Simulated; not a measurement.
## CoPd: parallel and opposed starts

Aim: find out whether CoPd carries moments, and which collinear order costs least.

Method: PBEsol; plane-wave spin-polarised DFT, collinear, PAW, self-consistent single point; PAW set soft_1.

### 1. Starting point

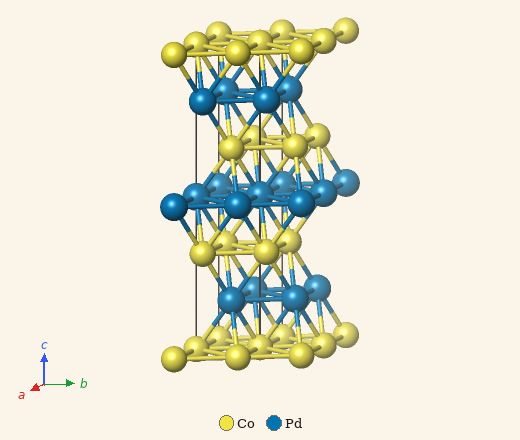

The starting structure, seen slightly off an axis (cobalt yellow, palladium blue). 2×2×1 cells are drawn. This picture shows the conventional cell, with its axes. Some periodic images of atoms are drawn too.

### 2. Order 1, typed as ferro +

A self-consistent run from these starting moments shows which magnetic state they lead to.

All moments start parallel, the simplest order.

Contents of input.yaml:

```yaml
crystal:
  lattice:
    - [1.3459330638, 0.7770748167, 4.2939193827]
    - [-1.3459330638, 0.7770748167, 4.2939193827]
    - [0.0, -1.5541496334, 4.2939193827]
  atoms:
    - { symbol: Co, position: [0.0, 0.0, 0.0], spin: 2.0 }
    - { symbol: Pd, position: [0.5, 0.5, 0.5] }
magnetization:
  spin_polarized: true
kpoints:
  mp_grid: { grid: [18, 18, 18] }
hamiltonian:
  xc: pbesol
  pseudopotentials: { kind: paw, paw: { folder: soft_1 }, xc_functional: pbe }
scf:
  occupations: { method: fermi_dirac, width: 0.1 }
  lower_state_search: "off"
checkpoint:
  write: ground.run
  compress: false
  write_wavefunctions: false
  write_every: 100000
output:
  write_density: true
  write_potential: true
  elf: true
  volumetric_format: npy
```

Launch:

```bash
> dft run input.yaml --threads 4 --pin off --max-ram 8192MiB --backend cpu --events-out ev --progress --plain --runs-dir out
```

Numbers of over 12 decimals in the logs are rounded to 6 here.

The log of the run:

```text
basis.fft_grid_basis auto: the FFT boxes are laid along the combinations [[1, -1, 0], [0, 1, 0], [0, -1, 1]] of the cell's own vectors, 2.692, 4.567 and 2.692 Å long. The dense box has 18×32×18 points. Along the cell's own vectors, as sized, it would have 32×32×32, 3.16 times as many. Of the 12 symmetry operations that the crystal satisfies within crystal.symmetry.tolerance (time reversal apart; of a slab, those that [...]
Engine: dft, aarch64-unknown-linux-gnu
Pseudopotentials: kind: paw
Pseudopotential: Co, paw, valence charge 17, recommended cutoff 420 eV (normal), soft_1/Co.paw
Pseudopotential: Pd, paw, valence charge 18, recommended cutoff 420 eV (normal), soft_1/Pd.paw
Functional definition: PBEsol
  exchange = pbesol_x
  correlation = pbesol_c
Crystal: 2 atoms, lattice volume = 26.946 Å³
Basis set: ecut = 420 eV, 537 PW (Γ), FFT grids on a1−a2, a2, −a2+a3
Bands: 23, of which v1, the nominal top of the filled ones, is band 18 counted from 1 (17 counted from 0)
Symmetry: 12 space group operations
Space group: R-3m (ITA 166), of the structure as read, at distance tolerance 3.0e-5 Å
Magnetic group: BNS 166.97 (UNI 1327), of the structure as read, at distance tolerance 3.0e-5 Å
k-points: 580 of 5832
Non-local potential: Co, projectors of the file, l = 0: 3, l = 1: 2, l = 2: 3, l = 3: 1
Non-local potential: Pd, projectors of the file, l = 0: 2, l = 1: 2, l = 2: 2, l = 3: 1
PAW form: soft (Blöchl's): semilocal exchange-correlation on the pseudo side does not see the compensation charge
PAW frozen core: Co, regenerated for the run's functional, and the local potential with it (the file was generated under x = pbe(κ = 0.804, μ = 0.219515), c = pbe(β = 0.066725))
PAW frozen core: Pd, regenerated for the run's functional, and the local potential with it (the file was generated under x = pbe(κ = 0.804, μ = 0.219515), c = pbe(β = 0.066725))
PAW one-centre angular grid: Co, 590 points (default); XC on 64 Gauss nodes
PAW one-centre angular grid: Pd, 590 points (default); XC on 64 Gauss nodes
Initial density: superposition of atomic densities (chi_scale 0.1, normalization cell)
Starting moments: Σ|m| = 2 μB on 1 of 2 sites
Initial wavefunctions: pseudopotential atomic-orbital guess
Functional: x = pbesol(κ = 0.804, μ = 0.123457), c = pbesol(β = 0.046)
SCF iter   1: F=—  HF=-12009.247823 eV  |F-HF|=—  |Δ(HF+E_count)|=         —  Δρ=4.04e-1 (↑1.91e-1 ↓4.04e-1)  dr2=1.23e2  dr2_m=5.24e0  M=0.303 μB ∫|m|=0.345 μB  β_m=0.30  ethr=3.10e-3  ⟨swp⟩=4.9  Hψ=100127  notcnv=0
preconditioner: auto → none  [metal: Δε(μ)=0.000 eV  Ē_g=10.030 eV  σ=0.100 eV  W_gap=0.00  n_scr=8 (ndim 8)  ℏωp=31.2 eV  f_vac=0.000  D(μ)=2.45/eV (n_scr^D=28)  sad-step TF]
SCF iter   2: F=—  HF=-12002.611587 eV  |F-HF|=—  |Δ(HF+E_count)|=    6.64e0  Δρ=2.23e-1 (↑1.62e-1 ↓2.23e-1)  dr2=2.64e1  dr2_m=3.15e-1  M=1.862 μB ∫|m|=1.893 μB  β_m=1.00  ethr=3.10e-3  ⟨swp⟩=3.7  Hψ=70878  notcnv=0  defer=34
SCF iter   3: F=—  HF=-11999.367773 eV  |F-HF|=—  |Δ(HF+E_count)|=    3.24e0  Δρ=3.52e-2 (↑3.52e-2 ↓3.15e-2)  dr2=3.40e-1  dr2_m=1.27e-1  M=2.064 μB ∫|m|=2.145 μB  β_m=1.00  ethr=3.10e-3  ⟨swp⟩=3.1  Hψ=67532  notcnv=0  defer=51
SCF iter   4: F=—  HF=-11999.302859 eV  |F-HF|=—  |Δ(HF+E_count)|=   6.49e-2  Δρ=1.28e-2 (↑1.28e-2 ↓1.26e-2)  dr2=4.74e-2  dr2_m=4.56e-3  M=2.098 μB ∫|m|=2.217 μB  β_m=1.00  ethr=9.71e-4  ⟨swp⟩=2.8  Hψ=54322  notcnv=0  defer=131
SCF iter   5: F=—  HF=-11999.365673 eV  |F-HF|=—  |Δ(HF+E_count)|=   6.28e-2  Δρ=5.06e-3 (↑5.06e-3 ↓4.41e-3)  dr2=5.26e-3  dr2_m=2.69e-3  M=2.123 μB ∫|m|=2.262 μB  β_m=1.00  ethr=1.35e-4  ⟨swp⟩=2.0  Hψ=52334  notcnv=0  defer=131
SCF iter   6: F=—  HF=-11999.409940 eV  |F-HF|=—  |Δ(HF+E_count)|=   4.43e-2  Δρ=9.19e-3 (↑1.73e-3 ↓9.19e-3)  dr2=2.31e-2  dr2_m=6.30e-3  M=2.157 μB ∫|m|=2.311 μB  β_m=1.00  ethr=1.50e-5  ⟨swp⟩=2.0  Hψ=47608  notcnv=0  defer=131
SCF iter   7: F=—  HF=-11999.428083 eV  |F-HF|=—  |Δ(HF+E_count)|=   1.81e-2  Δρ=1.84e-3 (↑9.80e-4 ↓1.84e-3)  dr2=1.74e-3  dr2_m=1.77e-4  M=2.161 μB ∫|m|=2.325 μB  β_m=1.00  ethr=1.50e-5  ⟨swp⟩=1.5  Hψ=29888  notcnv=0  defer=131
SCF iter   8: F=—  HF=-11999.446529 eV  |F-HF|=—  |Δ(HF+E_count)|=   1.84e-2  Δρ=8.74e-4 (↑8.74e-4 ↓7.82e-4)  dr2=3.96e-5  dr2_m=1.60e-4  M=2.167 μB ∫|m|=2.337 μB  β_m=1.00  ethr=4.97e-6  ⟨swp⟩=2.1  Hψ=38108  notcnv=0  defer=131
SCF iter   9: F=—  HF=-11999.456362 eV  |F-HF|=—  |Δ(HF+E_count)|=   9.83e-3  Δρ=1.74e-3 (↑9.40e-4 ↓1.74e-3)  dr2=3.16e-4  dr2_m=4.31e-4  M=2.175 μB ∫|m|=2.352 μB  β_m=1.00  ethr=1.13e-7  ⟨swp⟩=2.0  Hψ=48313  notcnv=0  defer=131
SCF iter  10: F=—  HF=-11999.461181 eV  |F-HF|=—  |Δ(HF+E_count)|=   4.82e-3  Δρ=6.59e-4 (↑6.13e-4 ↓6.59e-4)  dr2=8.45e-6  dr2_m=9.85e-5  M=2.179 μB ∫|m|=2.360 μB  β_m=1.00  ethr=1.13e-7  ⟨swp⟩=2.0  Hψ=47312  notcnv=0  defer=131
SCF iter  11: F=—  HF=-11999.464512 eV  |F-HF|=—  |Δ(HF+E_count)|=   3.33e-3  Δρ=8.44e-4 (↑8.44e-4 ↓6.24e-4)  dr2=5.95e-4  dr2_m=1.76e-5  M=2.180 μB ∫|m|=2.364 μB  β_m=0.30  ethr=2.41e-8  ⟨swp⟩=2.1  Hψ=48913  notcnv=0  defer=131
Mixer restart at iter 11: flushing history
spin-set hold released at iteration 11 (site moments contracting): the magnetisation degrees of freedom join the quasi-Newton model from the next iteration; the mixer history was flushed
SCF iter  12: F=—  HF=-11999.467169 eV  |F-HF|=—  |Δ(HF+E_count)|=   2.66e-3  Δρ=4.83e-3 (↑8.59e-4 ↓4.83e-3)  dr2=8.99e-3  dr2_m=1.28e-3  M=2.193 μB ∫|m|=2.379 μB  β_m=0.47  ethr=2.41e-8  ⟨swp⟩=2.9  Hψ=53792  notcnv=0  defer=130  recentre
SCF iter  13: F=—  HF=-11999.468007 eV  |F-HF|=—  |Δ(HF+E_count)|=   8.39e-4  Δρ=1.84e-3 (↑1.65e-3 ↓1.84e-3)  dr2=3.67e-3  dr2_m=3.26e-5  M=2.182 μB ∫|m|=2.370 μB  β_m=0.38  ethr=2.41e-8  ⟨swp⟩=2.9  Hψ=58352  notcnv=0  defer=128
SCF iter  14: F=—  HF=-11999.469011 eV  |F-HF|=—  |Δ(HF+E_count)|=   1.00e-3  Δρ=2.19e-3 (↑6.10e-4 ↓2.19e-3)  dr2=1.11e-3  dr2_m=4.34e-4  M=2.194 μB ∫|m|=2.386 μB  β_m=0.69  ethr=2.41e-8  ⟨swp⟩=2.4  Hψ=53973  notcnv=0  defer=122
SCF iter  15: F=—  HF=-11999.469066 eV  |F-HF|=—  |Δ(HF+E_count)|=   5.47e-5  Δρ=6.06e-4 (↑1.08e-4 ↓6.06e-4)  dr2=7.78e-5  dr2_m=2.40e-5  M=2.194 μB ∫|m|=2.389 μB  β_m=0.52  ethr=2.41e-8  ⟨swp⟩=2.0  Hψ=49411  notcnv=0  defer=120
SCF iter  16: F=—  HF=-11999.469061 eV  |F-HF|=—  |Δ(HF+E_count)|=   4.93e-6  Δρ=8.24e-5 (↑6.91e-5 ↓8.24e-5)  dr2=3.39e-6  dr2_m=1.02e-6  M=2.194 μB ∫|m|=2.389 μB  β_m=0.45  ethr=2.41e-8  ⟨swp⟩=2.0  Hψ=46797  notcnv=0  defer=119
SCF iter  17: F=-11999.469060 eV  HF=-11999.469060 eV  |F-HF|=1.46e-8  |Δ(HF+E_count)|=   3.49e-7  Δρ=9.33e-6 (↑9.33e-6 ↓8.56e-6)  dr2=5.82e-9  dr2_m=1.69e-8  M=2.194 μB ∫|m|=2.389 μB  ethr=2.86e-10  ⟨swp⟩=2.8  Hψ=81135  notcnv=0
the search or the solves at the SCF's close seem to have found levels that the self-consistency loop had missed (the run counts 2). By its estimate they hold under 1e-12 electrons; where the run keeps them, the occupations were computed again with them
SCF 1 converged in 17 iterations: F = -11999.469060 eV  dr2 = 5.82e-9
  greatest PAW one-centre occupation: 1.001 electrons in one spin orbital (limit 2), on the Co atom at site 0 (counted from 0), in its partial waves of l = 1
SCF converged after 17 iterations
Magnetization: 2.1940 μB (18.5970 up, 16.4030 down)
Absolute magnetization: 2.3897 μB (∫|ρ↑−ρ↓|, with the PAW one-centre terms)
Spin contamination: 0.0642 ħ² per cell (⟨S²⟩ above its minimum at these occupations)
Per-site moments (μB) at R_I (Å): [(1.973983, 1.093305), (0.308083, 1.093305)]
Free energy (F): -11999.469060 eV
Harris-Foulkes:  -11999.469060 eV  (|F-HF|=1.46e-8)
Internal energy: -11999.390447 eV  (E = F + TS)
E sigma→0 (E₀):  -11999.429754 eV
Entropy (-TS):   -0.078613 eV (-39.307 meV/atom)
Fermi energy:    18.247270 eV
--- Per-component energies (eV) ---
  E_band       = -423.245071
  E_kinetic    = 737.328053
  E_local      = -4661.044981  (includes V_loc(G=0)·N_el)
  E_nonlocal   = 808.471567
  E_hartree    = 1981.589514
  E_xc         = -228.359932
  E_vxc        = -291.838942  (∫ρ·V_xc dr)
  E_paw        = -5283.726417  (= ΣΔE_a)
  E_vpaw       = -979.343457  (= ΣTr[D̂ρ^β])
  E_aug_tail   = 0.000187  (compensation charges beyond the density's cutoff)
  E_ewald      = -5354.139383
  E_core_change = 0.490945  (= ΣΔE_core)
  E_smearing   = -0.078613  (= −TS)
  E_closure    = 0.000000  (closes the sum)
  Σ components = -11999.469060   (vs F -11999.469060, Δ=0.00e0)
--- Band table (eV; the first three rows and the last of 1160) ---
  k-point 0 ↑: bands = [... 14 lower, 15.4229, 16.4605, 16.4605, 17.4347, 17.4347, 18.4912, 24.5059, 35.1861, ... 1 higher]
  k-point 1 ↑: bands = [... 14 lower, 15.4464, 16.4273, 16.4727, 16.9989, 17.4116, 19.0192, 24.5386, 35.2174, ... 1 higher]
  k-point 2 ↑: bands = [... 14 lower, 15.5143, 16.3043, 16.4173, 16.5130, 17.3454, 19.9098, 24.6534, 34.7507, ... 1 higher]
  k-point 579 ↓: bands = [... 14 lower, 16.9390, 17.0143, 17.6366, 17.6366, 18.4935, 18.4935, 31.6612, 33.6888, ... 1 higher]
```

The job ended after 17 s (4 threads of Arm Neoverse V2, shared host; peak memory 0.74 GiB).

In the SCF lines HF is the Harris–Foulkes energy and dr2 the Hartree energy of the density residual, in eV; the loop may stop once dr2 is under the threshold and the program's other checks hold. Hψ counts applications of the Hamiltonian.

Site moment by atom:

```csv
atom,site moment (μB)
Co1,1.97
Pd2,0.31
```

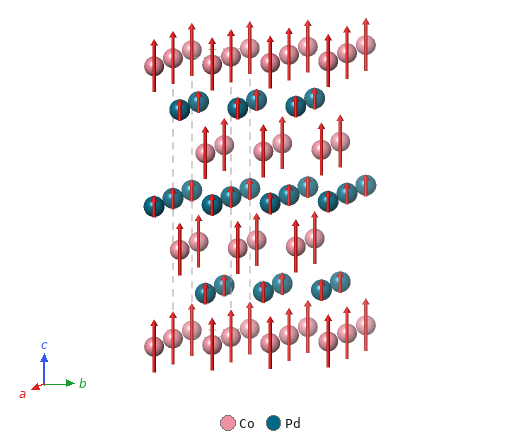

Site moment as arrows, the longest 1.97 μB. Up and down stand for the sign. Arrows give size and sign along the axis of quantisation, drawn up and down the page. Each arrow also spans its atom, so small moments look longer than they are. 2×3×1 conventional cells are drawn. Some periodic images of atoms are drawn too.

The run ends ferromagnetic, with moments up to 1.97 μB.

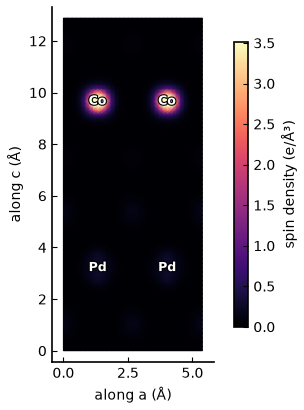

Spin density in the ac plane of the conventional cell at fractional y = 0.000, with atoms of Co and Pd within 0.2 Å of it. The map starts off the cell's origin, so that atoms lie inside it.

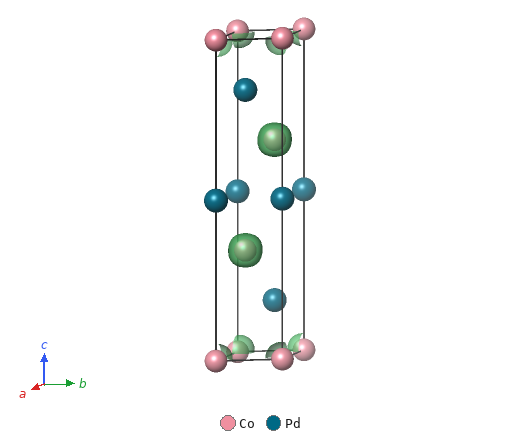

Surface of spin density = 0.26 e/Å³, which holds about 70 % of the integral of its size.

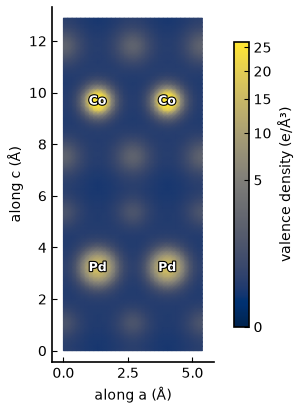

Valence density in the ac plane of the conventional cell at fractional y = 0.000, with atoms of Co and Pd within 0.2 Å of it. It is the smooth field of the valence electrons, not physical close to the nuclei. The map starts off the cell's origin, so that atoms lie inside it. The colour scale is stretched toward low values.

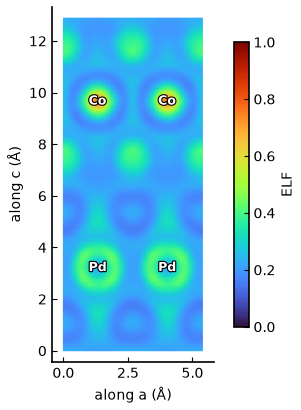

ELF in the ac plane of the conventional cell at fractional y = 0.000, with atoms of Co and Pd within 0.2 Å of it. It is the smooth field of the valence electrons, not physical close to the nuclei. The map starts off the cell's origin, so that atoms lie inside it.

### 3. Order 2, typed as antiferro q=(0,1/2,1/2) +−

Wavevectors q are in fractions of the reciprocal vectors of the first cell as typed.

Now an order with opposed moments, at the same cutoff and smearing.

This order needs a doubled cell of 4 atoms.

input.yaml, the sections that differ from step 2:

```yaml
crystal:
  lattice:
    - [1.3459330638, 0.7770748167, 4.2939193827]
    - [-2.6918661276, 1.5541496334, 8.5878387654]
    - [-1.3459330638, -0.7770748167, 8.5878387654]
  atoms:
    - { symbol: Co, position: [0.0, 0.0, 0.0], spin: 2.0 }
    - { symbol: Co, position: [0.0, 0.5, 0.0], spin: -2.0 }
    - { symbol: Pd, position: [0.5, 0.0, 0.5] }
    - { symbol: Pd, position: [0.5, 0.5, 0.5] }
kpoints:
  mp_grid: { grid: [18, 9, 18] }
# magnetization, hamiltonian, scf, checkpoint: as in step 2
# output: removed
```

The log of the run:

```text
[...]
Crystal: 4 atoms, lattice volume = 53.892 Å³
Basis set: ecut = 420 eV, 1053 PW (Γ), FFT grids on a1, a2−a3, −2a1+a3
Bands: 45, of which v1, the nominal top of the filled ones, is band 35 counted from 1 (34 counted from 0)
Symmetry: 4 space group operations
[...]
k-points: 820 of 2916
[...]
Starting moments: Σ|m| = 4 μB on 2 of 4 sites
Starting magnetic order: antiferromagnet; a translation exchanges its spin sublattices: spin-degenerate at every k-point
[...]
SCF iter   1: F=—  HF=-24018.542169 eV  |F-HF|=—  |Δ(HF+E_count)|=         —  Δρ=3.15e-1 (↑3.15e-1 ↓3.15e-1)  dr2=2.45e2  dr2_m=1.03e1  M=0.000 μB ∫|m|=0.600 μB  β_m=0.30  ethr=3.10e-3  ⟨swp⟩=5.2  Hψ=119273  notcnv=0  defer=565
[...]
spin=Collinear: Kerker preconditioning applied to the charge; magnetization (m = ρ↑ − ρ↓) channel mixes plain (no charge-response kernel on spin).
SCF iter   2: F=—  HF=-24005.051032 eV  |F-HF|=—  |Δ(HF+E_count)|=    1.35e1  Δρ=1.95e-1 (↑1.95e-1 ↓1.95e-1)  dr2=5.47e1  dr2_m=1.60e-1  M=0.000 μB ∫|m|=3.328 μB  β_m=1.00  ethr=3.10e-3  ⟨swp⟩=4.0  Hψ=95970  notcnv=0  defer=1319
[...]
SCF iter  20: F=-23998.447252 eV  HF=-23998.447252 eV  |F-HF|=2.48e-8  |Δ(HF+E_count)|=   6.68e-9  Δρ=3.72e-6 (↑3.72e-6 ↓3.72e-6)  dr2=2.55e-8  dr2_m=7.76e-10  M=0.000 μB ∫|m|=3.689 μB  ethr=1.43e-10  ⟨swp⟩=1.0  Hψ=75588  notcnv=0
SCF 1 converged in 20 iterations: F = -23998.447252 eV  dr2 = 2.55e-8
[...]
SCF converged after 20 iterations
Magnetization: 0.0000 μB (35.0000 up, 35.0000 down)
Absolute magnetization: 3.6955 μB (∫|ρ↑−ρ↓|, with the PAW one-centre terms)
[...]
Per-site moments (μB) at R_I (Å): [(1.703349, 1.093305), (-1.703349, 1.093305), (-0.087436, 1.093305), (0.087436, 1.093305)]
Free energy (F): -23998.447252 eV
[...]
Internal energy: -23998.172450 eV  (E = F + TS)
E sigma→0 (E₀):  -23998.309851 eV
Entropy (-TS):   -0.274801 eV (-68.700 meV/atom)
Fermi energy:    18.191592 eV
[...]
```

Run time: 36 s. Hardware: 4 threads; peak memory 2.1 GiB.

Site moment by atom:

```csv
atom,site moment (μB)
Co1,1.70
Co2,-1.70
Pd3,-0.09
Pd4,0.09
```

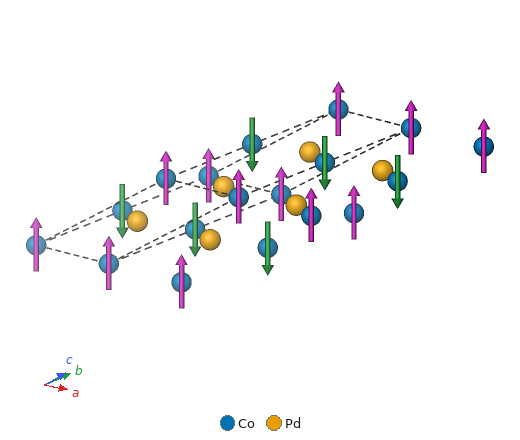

Site moment as arrows, the longest 1.70 μB. Up and down stand for the sign. Arrows give size and sign along the axis of quantisation, drawn up and down the page. The two directions have two colours. 2×1×1 cells are drawn. Some periodic images of atoms are drawn too.

The run ends antiferromagnetic, with moments up to 1.70 μB, 123 meV an atom above the first run in free energy.

(Continued in part 2 of 2.)

[Logs and program files are shortened in this print: banners, set-up blocks, solver, clock and traceback lines can be left out without a mark of their own.]

[Logs are printed without paths, hosts, clocks, repeated set-up lines and the standing remarks that a program may print on its own settings, such as how far it seeks lower states.]

[Hosts, paths, dates, database ids (printed as entryN), source tags and the programs' standing remarks are cut or masked in the printed files.]

[Where a cell is said to come from a database of computed structures, the database is the Materials Project.]
